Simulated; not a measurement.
**HCl+ (quartet): inputs that go wrong**

3 inputs are run for HCl+ (quartet) as typed; the log has to tell whether the result can be used and what must change.

Program: an electronic-structure code, Gaussian basis. Level of theory: the settings change from run to run. These are calculated values, not measurements.

6 further runs of the same task are left out: 2 that didn't finish, 4 set aside as unsound or not needed. Runs told in other sessions of the task aren't counted.

### Step 1. What is computed

The geometry is a PBE0/def2-TZVP stationary point (not a proven minimum) of the parent state, kept for this charge and spin.

2 atoms, charge 1, spin multiplicity 4.

Atoms are counted from 1 here; the program's logs count them from 0.

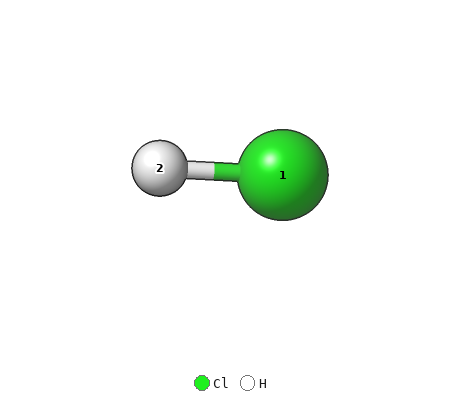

The geometry (chlorine green, hydrogen white); atoms are numbered from 1 in the order of the file.

### Step 2. Try 1

Input file in.yaml:

```yaml
crystal:
  periodic: [false, false, false]
  atoms:
    - {symbol: Cl, position_ang: [0.000000, 0.000000, 0.000000]}
    - {symbol: H, position_ang: [0.000000, 0.000000, 1.321200]}
basis:
  gaussian: {orbitals: cc-pVDZ}
total_charge: 1
correlation: {method: sc_nevpt2, electrons: valence, active_space: {window: {electrons: 5, orbitals: 5}}}
magnetization: {spin_polarized: true, initial_magnetization: 3}
```

Command:

```sh
$ dft run in.yaml --threads 1 --pin off --events-out ev --progress --plain --max-ram 2393MiB
```

Output:

```text
Error: invalid value for `correlation.active_space`: it starts from restricted Hartree–Fock orbitals; set hamiltonian.xc: hf without magnetization.spin_polarized
```

It took 0.03 s on 1 thread of Intel Xeon at 2.60GHz, shared host.

**Diagnosis.** The run was refused. An active space is asked on unrestricted orbitals. Cure: drop spin_polarized: true.

### Step 3. Try 2

Input file in.yaml:

```yaml
crystal:
  periodic: [false, false, false]
  atoms:
    - {symbol: Cl, position_ang: [0.000000, 0.000000, 0.000000]}
    - {symbol: H, position_ang: [0.000000, 0.000000, 1.321200]}
basis:
  gaussian: {orbitals: def2-TZVP}
total_charge: 1
magnetization: {spin_polarized: false, initial_magnetization: 3}
correlation: {method: fic_mrcisd_q, electrons: outside_noble_gas, active_space: {window: {electrons: 9, orbitals: 2}}}
```

The command is unchanged.

Output:

```text
Functional definition: HF
  name "HF"
  cite "Fock, Z. Phys. 61, 126 (1930) doi:10.1007/BF01340294"
  parent pbe
  exchange = exact_x
  correlation = 0
263 factors; integrals over basis functions are off by at most 9.9e-4 eV
mean field evaluation 1: about -12500.1162 eV, gradient 9.3e0 eV
mean field evaluation 2: about -12500.1253 eV, gradient 9.3e0 eV
mean field evaluation 4: about -12500.7024 eV, gradient 8.0e-1 eV
mean field evaluation 8: about -12500.7076 eV, gradient 2.2e-3 eV
mean field -12500.70763259 eV, -459.3925322136 hartree, gradient 1.3e-6 eV, S^2 3.750000; 0 other end points of the search recorded, 0 dependent functions left out
reference -12500.70763259 eV, -459.3925322136 hartree; 10, 7 occupied and 33, 36 virtual orbitals, 263 factors
Error: 9 electrons in 2 orbitals form no window around the highest filled level of the reference
```

Wall time 0.15 s (1 thread of Intel Xeon at 2.60GHz, shared host).

**Diagnosis.** The run stopped with an error. The active window can't be built from these electrons and orbitals. To mend it, choose counts that fit the spin, the electrons and the basis.

### Step 4. Try 3

Input file in.yaml:

```yaml
crystal:
  periodic: [false, false, false]
  atoms:
    - {symbol: Cl, position_ang: [0.000000, 0.000000, 0.000000]}
    - {symbol: H, position_ang: [0.000000, 0.000000, 1.321200]}
basis:
  gaussian: {orbitals: cc-pVDZ}
total_charge: 1
magnetization: {spin_polarized: false, initial_magnetization: 3}
correlation: {method: sc_nevpt2, electrons: outside_noble_gas}
output: {forces: true}
```

Same command.

Output:

```text
Error: this correlation method needs an active space: name one as the reference
```

Wall time 0.03 s (1 thread of Intel Xeon at 2.60GHz, shared host).

What is wrong: The run was refused. This method needs an active space and has none. Fix: add an active_space block.

### Step 5. How the runs ended

| try | level | ended | cause | time |
| --- | --- | --- | --- | --- |
| 1 | NEVPT2(5,5)/cc-pVDZ | refused | an active space is asked on unrestricted orbitals | 0.03 s |
| 2 | MRCISD+Q(9,2)/def2-TZVP | stopped by an error | the active window can't be built from these electrons and orbitals | 0.15 s |
| 3 | 'sc_nevpt2'/cc-pVDZ | refused | this method needs an active space and has none | 0.03 s |

2 refused, 1 stopped by an error.
